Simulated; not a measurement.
**KCrCl3: a trial structure relaxed**

Aim: relax KCrCl3 from this start, structure listed in a database for this formula (P4mm, No. 99), and see where it ends.

Computed with an electronic-structure code (DFT r2SCAN, scalar-relativistic, plane waves, PAW, unless a step's input says otherwise).

**1. The starting structure**

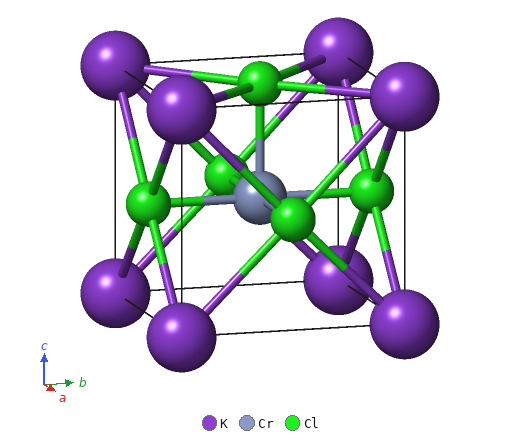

Start, viewed slightly off an axis; potassium purple, chromium light blue, chlorine green. Atoms on the faces are drawn again on the opposite ones.

Structure file:

```cif
data_structure
_symmetry_space_group_name_H-M 'P4mm'
_symmetry_Int_Tables_number 99
_cell_length_a 4.9779
_cell_length_b 4.9779
_cell_length_c 4.9706
_cell_angle_alpha 90.000
_cell_angle_beta 90.000
_cell_angle_gamma 90.000
_cell_volume 123.17
loop_
_atom_site_label
_atom_site_type_symbol
_atom_site_symmetry_multiplicity
_atom_site_Wyckoff_symbol
_atom_site_fract_x
_atom_site_fract_y
_atom_site_fract_z
_atom_site_occupancy
K1 K 1 a 0.00000 0.00000 0.99676 1
Cr1 Cr 1 b 0.50000 0.50000 0.48507 1
Cl1 Cl 2 c 0.50000 0.00000 0.48536 1
Cl2 Cl 1 b 0.50000 0.50000 0.98504 1
```

**2. A first look at the start**

The input, input.yaml:

```yaml
crystal:
  lattice:
    - [4.97792, 0.0, 0.0]
    - [0.0, 4.97792, 0.0]
    - [0.0, 0.0, 4.970616]
  atoms:
    - { symbol: K, position: [0.0, 0.0, 0.996758] }
    - { symbol: Cr, position: [0.5, 0.5, 0.48507], spin: 3.0 }
    - { symbol: Cl, position: [0.5, 0.0, 0.485365] }
    - { symbol: Cl, position: [0.5, 0.5, 0.985042] }
    - { symbol: Cl, position: [0.0, 0.5, 0.485365] }
basis:
  ecutwfc: 500
kpoints:
  mp_grid: { grid: [4, 4, 4] }
hamiltonian:
  xc: r2scan
scf:
  occupations: { method: gaussian, width: 0.1 }
  lower_state_search: "off"
output:
  forces: true
  stress: true
  eigenvalues: true
  populations: true
magnetization:
  spin_polarized: true
```

Run with:

```
dft run input.yaml --threads 1 --pin off --max-ram 2560MiB --backend cpu --events-out ev --progress --plain --runs-dir out
```

The program printed (excerpt; [...] marks lines left out):

```text
Warning: RAYON_NUM_THREADS=1 ignored (pool sized by the plan → 1); use --threads N
[...]
Pseudopotentials: kind: paw
Pseudopotential: K, paw, valence charge 9, recommended cutoff 500 eV (meta_gga), K.paw
Pseudopotential: Cr, paw, valence charge 14, recommended cutoff 500 eV (meta_gga), Cr.paw
Pseudopotential: Cl, paw, valence charge 7, recommended cutoff 500 eV (meta_gga), Cl.paw
Functional definition: r2SCAN
[...]
Crystal: 5 atoms, lattice volume = 123.170 Å³
Basis set: ecut = 500 eV, 3119 PW (Γ), exchange–correlation on 160×160×160 points (64 copies of the dense FFT grid, shifted against one another)
Bands: 29, of which v1, the nominal top of the filled ones, is band 22 counted from 1 (21 counted from 0)
Symmetry: 8 space group operations
Space group: P4mm (ITA 99), of the structure as read, at distance tolerance 5.0e-5 Å
Magnetic group: BNS 99.163 (UNI 823), of the structure as read, at distance tolerance 5.0e-5 Å
k-points: 18 of 64 (time reversal used)
[...]
Starting moments: Σ|m| = 3 μB on 1 of 5 sites
[...]
SCF iter   1: F=-8181.898541 eV  HF=-8185.144684 eV  |F-HF|=3.25e0  |Δ(HF+E_count)|=         —  Δρ=6.52e-2 (↑6.52e-2 ↓2.88e-2)  dr2=4.44e0  dr2_τ=8.15e-2  dr2_m=2.02e0  M=4.000 μB ∫|m|=4.159 μB  β_m=0.30  ethr=3.10e-3  ⟨swp⟩=7.9  Hψ=4971  notcnv=0
[...]
spin=Collinear: Kerker preconditioning applied to the charge; magnetization (m = ρ↑ − ρ↓) channel mixes plain (no charge-response kernel on spin).
[...]
SCF converged after 17 iterations
Magnetization: 4.0000 μB (24.0000 up, 20.0000 down)
Absolute magnetization: 4.1719 μB (∫|ρ↑−ρ↓|, with the PAW one-centre terms)
Spin contamination: 0.0375 ħ² per cell (⟨S²⟩ above its minimum at these occupations)
Per-site moments (μB) at R_I (Å): [(0.0012367775073753682, 1.4344919608034477), (3.5415410611520843, 1.0251321393852002), (0.0023872095647585905, 1.0266961781724129), (0.0011898184529131382, 1.0251321393852002), (0.002387209564757801, 1.0266961781724129)]
Free energy (F): -8184.503428 eV
[...]
E sigma→0 (E₀):  -8184.495125 eV
Entropy (-TS):   -0.016607 eV (-3.321 meV/atom)
Fermi energy:    5.662892 eV
[...]
--- Forces (eV/Å), atoms counted from 1 ---
  atom   1  K     -0.00000000     0.00000000    -0.02402860
  atom   2  Cr     0.00000000     0.00000000     0.01083866
  atom   3  Cl     0.00000000     0.00000000     0.00134299
  atom   4  Cl    -0.00000000     0.00000000     0.01049046
  atom   5  Cl     0.00000000     0.00000000     0.00134299
[...]
--- Stress (GPa, compression-positive) ---
       -0.765725       0.000000      -0.000000
        0.000000      -0.765725       0.000000
       -0.000000       0.000000      -0.788501
  P = ⅓ Tr σ = -0.7733 GPa (-7.733 kbar)
--- Band table (eV; the first three rows and the last of 36) ---
[...]
--- Löwdin populations: 5 sites ---
  site symbol       q [e]    m [muB]
     0      K      8.2355     0.0113
     1     Cr     13.0399     3.8855
     2     Cl      7.5155     0.0094
     3     Cl      7.5124     0.0078
     4     Cl      7.5155     0.0094
  spilling = 0.004119 (of n_electrons = 44.000000)
```

Wall time 77 s (1 thread of Arm Neoverse V1, shared host); peak memory 0.65 GiB.

Per atom:

```tsv
atom	moment in the atom's sphere (μB)	Löwdin electrons
K1	0.00	8.24
Cr2	3.54	13.04
Cl3	0.00	7.52
Cl4	0.00	7.51
Cl5	0.00	7.52
```

The Löwdin counts miss 0.18 of the 44 electrons, which the atomic orbitals do not span, so they are no charges.

The probe gives pressure -0.8 GPa, largest force 0.02 eV/Å, gap on this mesh none (metal). By this gap the next run takes a mesh of 8×8×8.

**3. Relaxing cell and atoms**

The input, input.yaml:

```yaml
crystal:
  lattice:
    - [4.97792, 0.0, 0.0]
    - [0.0, 4.97792, 0.0]
    - [0.0, 0.0, 4.970616]
  atoms:
    - { symbol: K, position: [0.0, 0.0, 0.996758] }
    - { symbol: Cr, position: [0.5, 0.5, 0.48507], spin: 3.9 }
    - { symbol: Cl, position: [0.5, 0.0, 0.485365] }
    - { symbol: Cl, position: [0.5, 0.5, 0.985042] }
    - { symbol: Cl, position: [0.0, 0.5, 0.485365] }
basis:
  ecutwfc: 500
kpoints:
  mp_grid: { grid: [8, 8, 8] }
hamiltonian:
  xc: r2scan
scf:
  occupations: { method: gaussian, width: 0.1 }
output:
  forces: true
  stress: true
  eigenvalues: true
  populations: true
  write_density: true
  write_potential: true
  elf: true
  volumetric_format: npy
magnetization:
  spin_polarized: true
relax:
  adjacent_minimum: "off"
  f_tol: 0.01
  max_steps: 80
  cell: { stress_tol: 0.05 }
```

Run with:

```
dft run input.yaml --threads 1 --pin off --max-ram 2560MiB --backend cpu --events-out ev --progress --plain --runs-dir out
```

The program printed (excerpt; [...] marks lines left out):

```text
Warning: RAYON_NUM_THREADS=1 ignored (pool sized by the plan → 1); use --threads N
[...]
[... 5 set-up lines as earlier in the session ...]
[...]
Crystal: 5 atoms, lattice volume = 123.170 Å³
Basis set: ecut = 500 eV, 3119 PW (Γ), exchange–correlation on 160×160×160 points (64 copies of the dense FFT grid, shifted against one another)
Bands: 29, of which v1, the nominal top of the filled ones, is band 22 counted from 1 (21 counted from 0)
[... 2 set-up lines as earlier in the session ...]
[...]
--- Relaxed structure (3 steps of the walk, 3 accepted, 1 SCFs on fresh bases) ---
  F+E_penalty+E_count = -8184.55490837 eV   max|allowed force component| = 3.299e-3 eV/Å   (the final SCF, on the basis selected at the relaxed cell)
  cell:  # Å, volume = 120.4315 Å³
    - [4.938658989910773, 0.0, -1.5414982608247816e-33]
    - [0.0, 4.938658989910773, 0.0]
    - [-1.5392364520176763e-33, 0.0, 4.937667767406551]
  atoms:
    - { symbol: K, position: [-1.8619298537066876e-35, 0.0, 0.9885853887476312] }
    - { symbol: Cr, position: [0.5, 0.5, 0.48728732483169723] }
    - { symbol: Cl, position: [0.5, 0.0, 0.48723388275583607] }
    - { symbol: Cl, position: [0.5, 0.5, 0.987259520908999] }
    - { symbol: Cl, position: [1.4024926170777626e-35, 0.5, 0.48723388275583607] }
--- Löwdin populations: 5 sites ---
  site symbol       q [e]    m [muB]
     0      K      8.2373     0.0118
     1     Cr     13.0571     3.8784
     2     Cl      7.5078     0.0108
     3     Cl      7.5076     0.0108
     4     Cl      7.5078     0.0108
  spilling = 0.004150 (of n_electrons = 44.000000)
```

It took 14 min on 1 thread of Arm Neoverse V1, shared host; peak memory 0.95 GiB.

Step by step:

| step | E - E(step 1) (eV/cell) | largest force component (eV/Å) | pressure (GPa) | volume (Å³) |
| --- | --- | --- | --- | --- |
| 1 | 0.0000 | 0.0241 | -0.89 | 123.17 |
| 2 | -0.0076 | 0.0223 | -0.31 | 121.30 |
| 3 | -0.0092 | 0.0033 | -0.03 | 120.43 |
| 4 | -0.0088 | 0.0033 | -0.03 | 120.43 |

Step 1 is the start. Step 4 repeats the geometry before it on a plane-wave basis chosen anew for that cell, so its energy need not be comparable with the rows above.

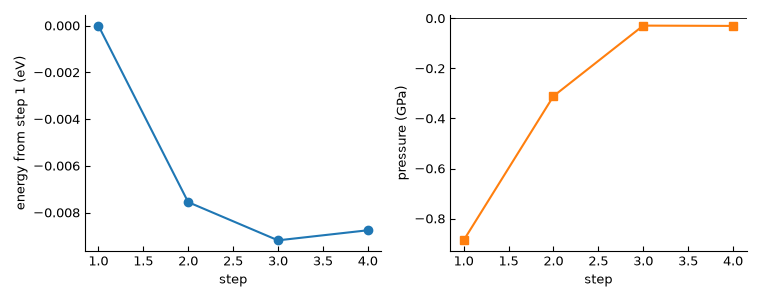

Energy and pressure along the relaxation.

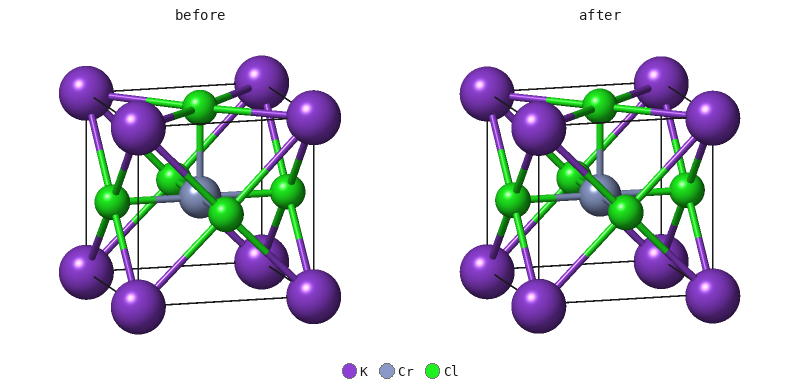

The structure before (left) and after (right) the relaxation, drawn at the same scale. The change is too small to see at this scale.

|  | before | after | change |
| --- | --- | --- | --- |
| a (Å) | 4.978 | 4.939 | -0.8 % |
| b (Å) | 4.978 | 4.939 | -0.8 % |
| c (Å) | 4.971 | 4.938 | -0.7 % |
| volume (Å³/atom) | 24.63 | 24.09 | -2.2 % |
| shortest distance (Å) | 2.485 | 2.469 | -0.7 % |
| space group (0.01 Å) | P4mm | P4mm | same |

Forces and stress were held to the start's 8 operations: a distortion of lower symmetry was not tested.

Site by site:

```tsv
atom	moment in the atom's sphere (μB)	Löwdin electrons
K1	0.00	8.24
Cr2	3.52	13.06
Cl3	0.00	7.51
Cl4	0.00	7.51
Cl5	0.00	7.51
```

The Löwdin counts miss 0.18 of the 44 electrons, which the atomic orbitals do not span, so they are no charges.

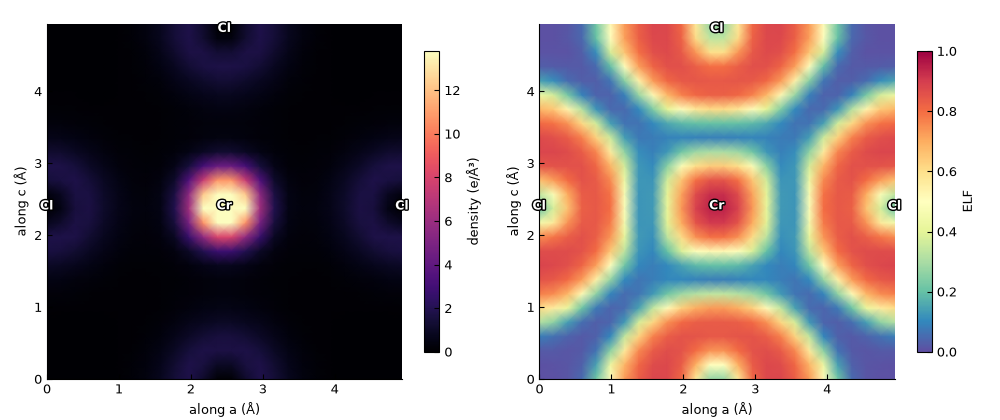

Density (left) and ELF (right) in a lattice plane of the grid's cell (edges 4.94 and 4.94 Å, at 0.500 of the third edge), which holds Cr and Cl. Only atoms in the plane are labelled; the density scale stops at 13.80 e/Å³. Both are smooth fields of the valence electrons: close to the nuclei they are not physical.

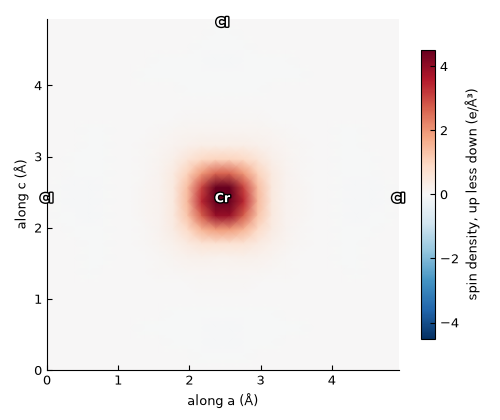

Spin density in a lattice plane of the grid's cell (edges 4.94 and 4.94 Å, at 0.500 of the third edge), which holds Cr and Cl.

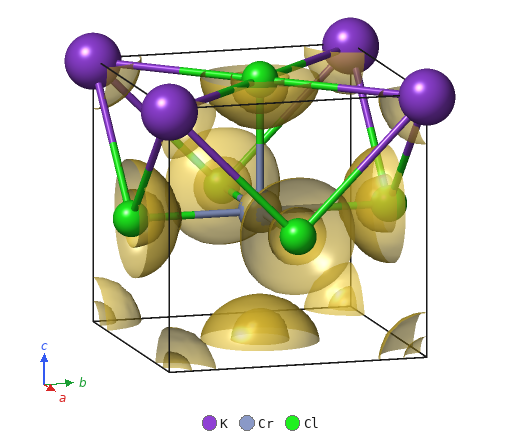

Surface of ELF = 0.83, drawn in one cell.

The highest ELF values outside the cores: 0.89 in the shell around Cl, 0.8 Å from Cl.

(Continued in part 2 of 2.)
